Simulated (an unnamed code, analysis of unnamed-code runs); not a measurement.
# A hop of H in SrAl2S4 (Cccm), charge +1

Aim: the barrier of one jump in SrAl2S4 (Cccm) at charge +1: H turning about S. The model is a cell of 56 host atoms with 1 H put in; H is the atom that moves.

Main program and level: unnamed code; plane-wave PAW DFT, PBEsol; nudged elastic band between two relaxed defect structures at fixed charge in a uniform background.

## Step 1: The structure

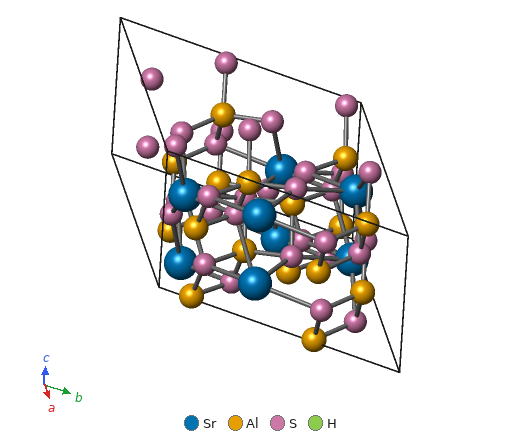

Start, viewed slightly off an axis; strontium blue, aluminium orange, sulfur pink, hydrogen green. Bonds to atoms that aren't drawn are left out. H lies hidden behind other atoms in this view.

The cell holds 57 atoms: 8 Sr, 16 Al, 32 S and 1 H. Cell: a = 14.695 Å, b = 11.978 Å, c = 11.937 Å, α = 75.8°, β = 52.2°, γ = 52.0°. It derives from SrAl2S4 (space group Cccm). Nearest the centre at fractional (0.386, 0.483, 0.864): S54 at 0.67 Å, H57 at 1.18 Å, Al14 at 1.64 Å, Al12 at 2.46 Å, Sr6 at 3.01 Å, S48 at 3.14 Å, S30 at 3.16 Å, S49 at 3.19 Å. The cell carries charge +1.

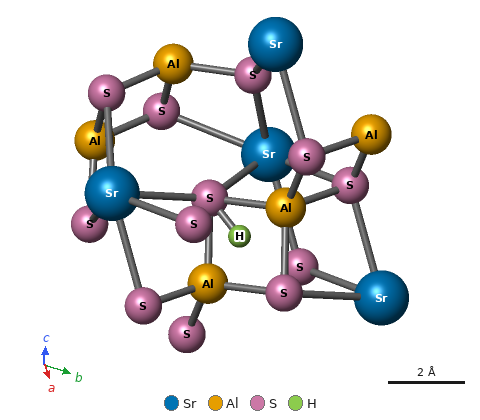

The atoms within 5 Å of the centre.

The cell's shortest repeat is 11.8 Å.

## Step 2: Relaxation of the start point, charge +1

The ends come first: from an unrelaxed start the top is counted from too high an energy, and the barrier comes out too low. Small random displacements break the symmetry of the ideal sites, so that the defect can distort if it gains by it. The charge of +1 is set by the electron count, and a uniform background keeps the cell neutral.

Contents of qp1.start/input.yaml:

```yaml
crystal:
  lattice:
    - [0.0, 10.36681709, 10.41477452]
    - [5.91708563, 0.0, 10.41477452]
    - [5.91708563, 10.36681709, 0.0]
  atoms:
    - { symbol: Sr, position: [0.375, 0.875, 0.125] }
    - { symbol: Sr, position: [0.375, 0.875, 0.625] }
    - { symbol: Sr, position: [0.875, 0.375, 0.125] }
    - { symbol: Sr, position: [0.875, 0.375, 0.625] }
    - { symbol: Sr, position: [0.125, 0.625, 0.375] }
    - { symbol: Sr, position: [0.125, 0.625, 0.875] }
    - { symbol: Sr, position: [0.625, 0.125, 0.375] }
    - { symbol: Sr, position: [0.625, 0.125, 0.875] }
    - { symbol: Al, position: [0.11860939, 0.88139061, 0.11981368] }
    - { symbol: Al, position: [0.11860939, 0.88139061, 0.61981368] }
    - { symbol: Al, position: [0.61860939, 0.38139061, 0.11981368] }
    - { symbol: Al, position: [0.61860939, 0.38139061, 0.61981368] }
    - { symbol: Al, position: [0.38139061, 0.61860939, 0.38018632] }
    - { symbol: Al, position: [0.38139061, 0.61860939, 0.88018632] }
    - { symbol: Al, position: [0.88139061, 0.11860939, 0.38018632] }
    - { symbol: Al, position: [0.88139061, 0.11860939, 0.88018632] }
    - { symbol: Al, position: [0.36981368, 0.13018632, 0.36860939] }
    - { symbol: Al, position: [0.36981368, 0.13018632, 0.86860939] }
    - { symbol: Al, position: [0.86981368, 0.63018632, 0.36860939] }
    - { symbol: Al, position: [0.86981368, 0.63018632, 0.86860939] }
    - { symbol: Al, position: [0.13018632, 0.36981368, 0.13139061] }
    - { symbol: Al, position: [0.13018632, 0.36981368, 0.63139061] }
    - { symbol: Al, position: [0.63018632, 0.86981368, 0.13139061] }
    - { symbol: Al, position: [0.63018632, 0.86981368, 0.63139061] }
    - { symbol: S, position: [0.32363615, 0.67636385, 0.09106717] }
    - { symbol: S, position: [0.32363615, 0.67636385, 0.59106717] }
    - { symbol: S, position: [0.82363615, 0.17636385, 0.09106717] }
    - { symbol: S, position: [0.82363615, 0.17636385, 0.59106717] }
    - { symbol: S, position: [0.17636385, 0.82363615, 0.40893283] }
    - { symbol: S, position: [0.17636385, 0.82363615, 0.90893283] }
    - { symbol: S, position: [0.67636385, 0.32363615, 0.40893283] }
    - { symbol: S, position: [0.67636385, 0.32363615, 0.90893283] }
    - { symbol: S, position: [0.34106717, 0.15893283, 0.07363615] }
    - { symbol: S, position: [0.34106717, 0.15893283, 0.57363615] }
    - { symbol: S, position: [0.84106717, 0.65893283, 0.07363615] }
    - { symbol: S, position: [0.84106717, 0.65893283, 0.57363615] }
    - { symbol: S, position: [0.15893283, 0.34106717, 0.42636385] }
    - { symbol: S, position: [0.15893283, 0.34106717, 0.92636385] }
    - { symbol: S, position: [0.65893283, 0.84106717, 0.42636385] }
    - { symbol: S, position: [0.65893283, 0.84106717, 0.92636385] }
    - { symbol: S, position: [0.41743096, 0.91743096, 0.33256904] }
    - { symbol: S, position: [0.41743096, 0.91743096, 0.83256904] }
    - { symbol: S, position: [0.91743096, 0.41743096, 0.33256904] }
    - { symbol: S, position: [0.91743096, 0.41743096, 0.83256904] }
    - { symbol: S, position: [0.08256904, 0.08256904, 0.16743096] }
    - { symbol: S, position: [0.08256904, 0.08256904, 0.66743096] }
    - { symbol: S, position: [0.58256904, 0.58256904, 0.16743096] }
    - { symbol: S, position: [0.58256904, 0.58256904, 0.66743096] }
    - { symbol: S, position: [0.08256904, 0.58256904, 0.16743096] }
    - { symbol: S, position: [0.08256904, 0.58256904, 0.66743096] }
    - { symbol: S, position: [0.58256904, 0.08256904, 0.16743096] }
    - { symbol: S, position: [0.58256904, 0.08256904, 0.66743096] }
    - { symbol: S, position: [0.41743096, 0.41743096, 0.33256904] }
    - { symbol: S, position: [0.41743096, 0.41743096, 0.83256904] }
    - { symbol: S, position: [0.91743096, 0.91743096, 0.33256904] }
    - { symbol: S, position: [0.91743096, 0.91743096, 0.83256904] }
    - { symbol: H, position: [0.483666, 0.483666, 0.766334] }
total_charge: 1
basis:
  ecutwfc: 420
  xc_grid: 2
hamiltonian:
  xc: pbesol
kpoints:
  mp_grid: { grid: [1, 1, 1], shift: [0.25, 0.25, 0.25] }
scf:
  occupations: { method: fixed }
  max_iter: 100
output:
  forces: true
relax:
  f_tol: 0.02
  max_steps: 70
  random_displacement: { amplitude: 0.03, seed: 461 }
```

Run with:

```console
$ dft run input.yaml --threads 4 --pin off --max-ram 7536MiB --backend cpu --events-out ev --progress --plain --runs-dir out
```

Numbers of over 12 decimals in the logs are rounded to 6 here.

Output:

```text
[... repeated set-up lines and file paths are left out, and long positions are rounded to six places ...]
The last accepted step is kept in <dir> (removed where the run ends without a failure and the disk answers)
Engine: dft, aarch64-unknown-linux-gnu
Pseudopotentials: kind: paw
Pseudopotential: Sr, paw, valence charge 10, recommended cutoff 420 eV (normal), Sr.paw
Pseudopotential: Al, paw, valence charge 3, recommended cutoff 420 eV (normal), Al.paw
Pseudopotential: S, paw, valence charge 6, recommended cutoff 420 eV (normal), S.paw
Pseudopotential: H, paw, valence charge 1, recommended cutoff 420 eV (normal), H.paw
Functional definition: PBEsol
  exchange = pbesol_x
  correlation = pbesol_c
Crystal: 57 atoms, lattice volume = 1277.713 Å³
Basis set: ecut = 420 eV, 24919 PW (Γ), exchange–correlation on 200×162×160 points (8 copies of the dense FFT grid, shifted against one another)
Bands: 217, of which v1, the nominal top of the filled ones, is band 160 counted from 1 (159 counted from 0)
Symmetry: 1 space group operations
k-points: 1
Non-local potential: Sr, projectors of the file, l = 0: 3, l = 1: 2, l = 2: 2
Non-local potential: Al, projectors of the file, l = 0: 2, l = 1: 2, l = 2: 1
Non-local potential: S, projectors of the file, l = 0: 2, l = 1: 2, l = 2: 2
Non-local potential: H, projectors of the file, l = 0: 2, l = 1: 1
PAW form: soft (Blöchl's): semilocal exchange-correlation on the pseudo side does not see the compensation charge
PAW frozen core: Sr, regenerated for the run's functional, and the local potential with it (the file was generated under x = pbe(κ = 0.804, μ = 0.219515), c = pbe(β = 0.066725))
PAW frozen core: Al, regenerated for the run's functional, and the local potential with it (the file was generated under x = pbe(κ = 0.804, μ = 0.219515), c = pbe(β = 0.066725))
PAW frozen core: S, regenerated for the run's functional, and the local potential with it (the file was generated under x = pbe(κ = 0.804, μ = 0.219515), c = pbe(β = 0.066725))
PAW one-centre angular grid: Sr, 110 points (default); XC on 64 Gauss nodes
PAW one-centre angular grid: Al, 110 points (default); XC on 64 Gauss nodes
PAW one-centre angular grid: S, 110 points (default); XC on 64 Gauss nodes
PAW one-centre angular grid: H, 110 points (default); XC on 64 Gauss nodes
Initial density: superposition of atomic densities (neutral atoms scaled as one to the charged cell's electrons: chi_scale 0, normalization atom), corrected by the library's trained network
Initial wavefunctions: pseudopotential atomic-orbital guess
Functional: x = pbesol(κ = 0.804, μ = 0.123457), c = pbesol(β = 0.046)
SCF iter   1: F=—  HF=-64747.579736 eV  |F-HF|=—  |Δ(HF+E_count)|=         —  Δρ=4.09e-3  dr2=5.84e-1  ethr=1.77e-3  ⟨swp⟩=6.0  Hψ=785  notcnv=0  defer=55
preconditioner: auto → Resta (q_TF=auto, 2.166 Å⁻¹)  ε∞=3.4  [insulator: Δε(μ)=3.049 eV  Ē_g=11.604 eV  n_scr=192 (ndim 8)  ℏωp=18.1 eV  f_vac=0.035  ε∞_Penn≈3.4]
SCF iter   2: F=—  HF=-64747.425039 eV  |F-HF|=—  |Δ(HF+E_count)|=   1.55e-1  Δρ=1.80e-3  dr2=1.06e-1  ethr=1.83e-4  ⟨swp⟩=4.0  Hψ=333  notcnv=0  defer=55
SCF iter   3: F=—  HF=-64747.394140 eV  |F-HF|=—  |Δ(HF+E_count)|=   3.09e-2  Δρ=5.93e-4  dr2=7.53e-3  ethr=3.32e-5  ⟨swp⟩=4.0  Hψ=322  notcnv=0  defer=44
automatic band count: iteration 3 solves 206 bands in place of 217: the levels show a gap, and the empty bands left out lie too high to hold charge; the band table lists the bands solved (type scf.n_extra_bands for more)
SCF iter   4: F=—  HF=-64747.393882 eV  |F-HF|=—  |Δ(HF+E_count)|=   2.59e-4  Δρ=1.76e-4  dr2=8.87e-4  ethr=2.35e-6  ⟨swp⟩=3.0  Hψ=344  notcnv=0  defer=44
SCF iter   5: F=—  HF=-64747.393840 eV  |F-HF|=—  |Δ(HF+E_count)|=   4.15e-5  Δρ=5.99e-5  dr2=8.76e-5  ethr=2.77e-7  ⟨swp⟩=2.0  Hψ=316  notcnv=0  defer=44
SCF iter   6: F=-64747.393862 eV  HF=-64747.393855 eV  |F-HF|=7.16e-6  |Δ(HF+E_count)|=   1.47e-5  Δρ=1.89e-5  dr2=7.70e-6  ethr=3.12e-9  ⟨swp⟩=5.0  Hψ=760  notcnv=0
SCF 1 converged in 6 iterations: F = -64747.393862 eV  dr2 = 7.70e-6
  greatest PAW one-centre occupation: 0.986 electrons in one spin orbital (limit 2), on the Sr atom at site 4 (counted from 0), in its partial waves of l = 0
relax step   1: F+E_penalty+E_count = -64747.39386219 eV  Δ(F+E_penalty+E_count) = +0.000e0 eV  max|allowed force component| = 5.596e0 eV/Å  Δτ_max = 0.0000 Å  (6 SCF iters, dr2 threshold 1.00e-5 eV, accepted)
[... the SCF cycles and remarks between the steps are left out from here to the last step ...]
relax step   2: F+E_penalty+E_count = -64748.65519970 eV  Δ(F+E_penalty+E_count) = -1.261e0 eV  max|allowed force component| = 2.245e0 eV/Å  Δτ_max = 0.1963 Å  (6 SCF iters, dr2 threshold 1.00e-4 eV, accepted)
relax step   3: F+E_penalty+E_count = -64748.96038512 eV  Δ(F+E_penalty+E_count) = -3.052e-1 eV  max|allowed force component| = 9.664e-1 eV/Å  Δτ_max = 0.2000 Å  (5 SCF iters, dr2 threshold 1.00e-4 eV, accepted)
relax step   4: F+E_penalty+E_count = -64749.03318352 eV  Δ(F+E_penalty+E_count) = -7.280e-2 eV  max|allowed force component| = 2.185e-1 eV/Å  Δτ_max = 0.0527 Å  (5 SCF iters, dr2 threshold 1.00e-4 eV, accepted)
relax step   5: F+E_penalty+E_count = -64749.04141504 eV  Δ(F+E_penalty+E_count) = -8.232e-3 eV  max|allowed force component| = 1.982e-1 eV/Å  Δτ_max = 0.0387 Å  (5 SCF iters, dr2 threshold 2.98e-6 eV, accepted)
relax step   6: F+E_penalty+E_count = -64749.11491580 eV  Δ(F+E_penalty+E_count) = -7.350e-2 eV  max|allowed force component| = 3.764e-1 eV/Å  Δτ_max = 0.1967 Å  (6 SCF iters, dr2 threshold 2.46e-6 eV, accepted)
relax step   7: F+E_penalty+E_count = -64749.25469052 eV  Δ(F+E_penalty+E_count) = -1.398e-1 eV  max|allowed force component| = 5.453e-1 eV/Å  Δτ_max = 0.1966 Å  (4 SCF iters, dr2 threshold 1.00e-4 eV, accepted)
relax step   8: F+E_penalty+E_count = -64749.43432911 eV  Δ(F+E_penalty+E_count) = -1.796e-1 eV  max|allowed force component| = 7.004e-1 eV/Å  Δτ_max = 0.1949 Å  (4 SCF iters, dr2 threshold 1.00e-4 eV, accepted)
relax step   9: F+E_penalty+E_count = -64749.62957094 eV  Δ(F+E_penalty+E_count) = -1.952e-1 eV  max|allowed force component| = 7.949e-1 eV/Å  Δτ_max = 0.1949 Å  (4 SCF iters, dr2 threshold 1.00e-4 eV, accepted)
relax step  10: F+E_penalty+E_count = -64749.82461712 eV  Δ(F+E_penalty+E_count) = -1.950e-1 eV  max|allowed force component| = 7.910e-1 eV/Å  Δτ_max = 0.1949 Å  (4 SCF iters, dr2 threshold 1.00e-4 eV, accepted)
relax step  11: F+E_penalty+E_count = -64750.02025251 eV  Δ(F+E_penalty+E_count) = -1.956e-1 eV  max|allowed force component| = 7.361e-1 eV/Å  Δτ_max = 0.1950 Å  (4 SCF iters, dr2 threshold 1.00e-4 eV, accepted)
relax step  12: F+E_penalty+E_count = -64750.21258365 eV  Δ(F+E_penalty+E_count) = -1.923e-1 eV  max|allowed force component| = 6.220e-1 eV/Å  Δτ_max = 0.2000 Å  (4 SCF iters, dr2 threshold 1.00e-4 eV, accepted)
relax step  13: F+E_penalty+E_count = -64750.34681217 eV  Δ(F+E_penalty+E_count) = -1.342e-1 eV  max|allowed force component| = 2.869e-1 eV/Å  Δτ_max = 0.1947 Å  (4 SCF iters, dr2 threshold 1.00e-4 eV, accepted)
relax step  14: F+E_penalty+E_count = -64750.39698060 eV  Δ(F+E_penalty+E_count) = -5.017e-2 eV  max|allowed force component| = 2.307e-1 eV/Å  Δτ_max = 0.1940 Å  (5 SCF iters, dr2 threshold 1.75e-5 eV, accepted)
relax step  15: F+E_penalty+E_count = -64750.40158766 eV  Δ(F+E_penalty+E_count) = -4.607e-3 eV  max|allowed force component| = 1.530e-1 eV/Å  Δτ_max = 0.0343 Å  (4 SCF iters, dr2 threshold 1.13e-5 eV, accepted)
relax step  16: F+E_penalty+E_count = -64750.40363598 eV  Δ(F+E_penalty+E_count) = -2.048e-3 eV  max|allowed force component| = 1.456e-1 eV/Å  Δτ_max = 0.0287 Å  (4 SCF iters, dr2 threshold 1.03e-5 eV, accepted)
relax step  17: F+E_penalty+E_count = -64750.40527184 eV  Δ(F+E_penalty+E_count) = -1.636e-3 eV  max|allowed force component| = 1.029e-1 eV/Å  Δτ_max = 0.0749 Å  (4 SCF iters, dr2 threshold 9.32e-6 eV, accepted)
relax step  18: F+E_penalty+E_count = -64750.40710772 eV  Δ(F+E_penalty+E_count) = -1.836e-3 eV  max|allowed force component| = 1.004e-2 eV/Å  Δτ_max = 0.0331 Å  (4 SCF iters, dr2 threshold 5.29e-6 eV, accepted)
iter 1 solved again at ethr=5.91e-10 eV; its pass at ethr=3.10e-3 eV (dr2=1.89e-6 eV) is discarded
SCF iter   1: F=—  HF=-64750.407127 eV  |F-HF|=—  |Δ(HF+E_count)|=         —  Δρ=1.07e-5  dr2=1.89e-6  ethr=5.91e-10  ⟨swp⟩=1.0  Hψ=436  notcnv=0  defer=42
automatic band count: iteration 1 solves 206 bands in place of 217: the levels show a gap, and the empty bands left out lie too high to hold charge; the band table lists the bands solved (type scf.n_extra_bands for more)
SCF iter   2: F=—  HF=-64750.407108 eV  |F-HF|=—  |Δ(HF+E_count)|=   1.94e-5  Δρ=6.01e-6  dr2=5.47e-7  ethr=5.91e-10  ⟨swp⟩=2.0  Hψ=293  notcnv=0  defer=42
SCF iter   3: F=-64750.407108 eV  HF=-64750.407108 eV  |F-HF|=2.88e-9  |Δ(HF+E_count)|=   1.65e-7  Δρ=1.70e-6  dr2=7.57e-8  ethr=3.13e-11  ⟨swp⟩=3.0  Hψ=776  notcnv=0
SCF 19 converged in 3 iterations: F = -64750.407108 eV  dr2 = 7.57e-8
relax step  19: F+E_penalty+E_count = -64750.40710827 eV  Δ(F+E_penalty+E_count) = -5.432e-7 eV  max|allowed force component| = 9.973e-3 eV/Å  Δτ_max = 0.0000 Å  (3 SCF iters, accepted)
SCF converged after 3 iterations
Free energy (F): -64750.407108 eV
Harris-Foulkes:  -64750.407108 eV  (|F-HF|=2.88e-9)
Internal energy: -64750.407108 eV  (E = F + TS)
E sigma→0 (E₀):  -64750.407108 eV
Fermi energy:    4.402946 eV
--- Per-component energies (eV) ---
  E_band       = -985.983392
  E_kinetic    = 5785.573616
  E_local      = -10281.919210  (includes V_loc(G=0)·N_el)
  E_nonlocal   = 2702.513207
  E_hartree    = 2971.817677
  E_xc         = -5101.708082
  E_vxc        = -4583.381319  (∫ρ·V_xc dr)
  E_paw        = -47127.444832  (= ΣΔE_a)
  E_vpaw       = -552.404424  (= ΣTr[D̂ρ^β])
  E_aug_tail   = -0.001039  (compensation charges beyond the density's cutoff)
  E_ewald      = -13702.601826
  E_core_change = 3.363381  (= ΣΔE_core)
  E_smearing   = -0.000000  (= −TS)
  E_closure    = 0.000000  (closes the sum)
  E_deformation_potential = 12.312432  (in the stress; not in F)
  Σ components = -64750.407108   (vs F -64750.407108, Δ=0.00e0)
--- Forces (eV/Å), atoms counted from 1 ---
  atom   1  Sr    -0.00167405     0.00001859     0.00053000
  atom   2  Sr    -0.00149973    -0.00049262    -0.00173571
  [... 3 atoms left out ...]
  atom   6  Sr     0.00387517    -0.00136278     0.00075215
  [... 1 atom left out ...]
  atom   8  Sr     0.00304426    -0.00142702    -0.00073689
  [... 3 atoms left out ...]
  atom  12  Al    -0.00116876     0.00674815     0.00997311
  [... 1 atom left out ...]
  atom  14  Al    -0.00176365    -0.00185149    -0.00734405
  [... 10 atoms left out ...]
  atom  25  S      0.00238700     0.00135163    -0.00264554
  [... 4 atoms left out ...]
  atom  30  S      0.00203988    -0.00279914    -0.00083073
  [... 17 atoms left out ...]
  atom  48  S      0.00201408    -0.00300520     0.00366016
  atom  49  S     -0.00298749    -0.00003594    -0.00166369
  [... 4 atoms left out ...]
  atom  54  S      0.00312577    -0.00261188     0.00211023
  [... 2 atoms left out ...]
  atom  57  H     -0.00282640     0.00653509    -0.00437632
  max |Σ_I F_I| component: 8.09e-5 eV/Å
--- Relaxed structure (19 steps of the walk, 19 accepted, 0 SCFs on fresh bases) ---
  F+E_penalty+E_count = -64750.40710827 eV   max|allowed force component| = 9.973e-3 eV/Å
  atoms:
    - { symbol: Sr, position: [0.375460, 0.874982, 0.127159] }
    - { symbol: Sr, position: [0.375910, 0.879744, 0.622904] }
    [... 3 atoms left out ...]
    - { symbol: Sr, position: [0.096190, 0.643957, 0.897918] }
    [... 1 atom left out ...]
    - { symbol: Sr, position: [0.638073, 0.107341, 0.870337] }
    [... 3 atoms left out ...]
    - { symbol: Al, position: [0.643647, 0.380009, 0.603824] }
    [... 1 atom left out ...]
    - { symbol: Al, position: [0.383909, 0.633798, 0.875706] }
    [... 10 atoms left out ...]
    - { symbol: S, position: [0.326504, 0.673681, 0.089636] }
    [... 4 atoms left out ...]
    - { symbol: S, position: [0.176226, 0.827926, 0.908429] }
    [... 17 atoms left out ...]
    - { symbol: S, position: [0.589851, 0.586319, 0.664679] }
    - { symbol: S, position: [0.085042, 0.581228, 0.168514] }
    [... 4 atoms left out ...]
    - { symbol: S, position: [0.418918, 0.431262, 0.813536] }
    [... 2 atoms left out ...]
    - { symbol: H, position: [0.386567, 0.502803, 0.715990] }
```

Run time: 2.1 min. Hardware: 4 threads of Arm Neoverse V2, shared host; peak memory 1.7 GiB; 7.7 min of CPU time.

The steps of the relaxation:

```
step  energy less that of the first step (eV)  largest force component (eV/Å)
   1                                   0.0000                          5.5963
   2                                  -1.2613                          2.2453
   3                                  -1.5665                          0.9664
   4                                  -1.6393                          0.2185
   5                                  -1.6476                          0.1982
   6                                  -1.7211                          0.3764
   7                                  -1.8608                          0.5453
   8                                  -2.0405                          0.7004
   9                                  -2.2357                          0.7949
  10                                  -2.4308                          0.7910
  11                                  -2.6264                          0.7361
  12                                  -2.8187                          0.6220
  13                                  -2.9530                          0.2869
  14                                  -3.0031                          0.2307
  15                                  -3.0077                          0.1530
  16                                  -3.0098                          0.1456
  17                                  -3.0114                          0.1029
  18                                  -3.0132                          0.0100
  19                                  -3.0132                          0.0100
```

The atoms that moved most (Å, from the sites as typed, ahead of the random displacement, the mean shift of all atoms taken out):

```
atom      dx      dy      dz  length
 H57  -0.183  -1.526  -0.810   1.737
Al12  -0.101   0.096   0.248   0.285
 Sr6   0.249  -0.058  -0.101   0.275
 S54  -0.029  -0.179   0.161   0.243
Al14   0.065  -0.018   0.186   0.198
 Sr8  -0.130   0.090  -0.046   0.165
 S48   0.008   0.050   0.117   0.127
 Sr4  -0.003   0.088   0.058   0.105
```

Neighbours of H57 at the end:

```
atom  distance (Å)
 S54         1.416
 S26         2.203
Al12         2.479
 Sr6         2.708
Al14         2.720
 S31         3.126
 S30         3.293
 S48         3.382
```

This step gave:

```
free energy                                                                                       : -64750.4071 eV
r.m.s. move of the farther half of the atoms                                                      : 0.03448 Å
largest move from the ideal geometry of this structure, a common shift of the far atoms taken out : 1.764 Å
```

The relaxation gained 3.013 eV and ended with a largest force component of 0.0100 eV/Å.

(Part 1 of 4 ends here.)

[Logs are printed without paths, hosts, clocks, repeated set-up lines and the standing remarks that a program may print on its own settings, such as how far it seeks lower states.]

[Hosts, paths, dates, database ids (printed as entryN), source tags and the programs' standing remarks are cut or masked in the printed files.]
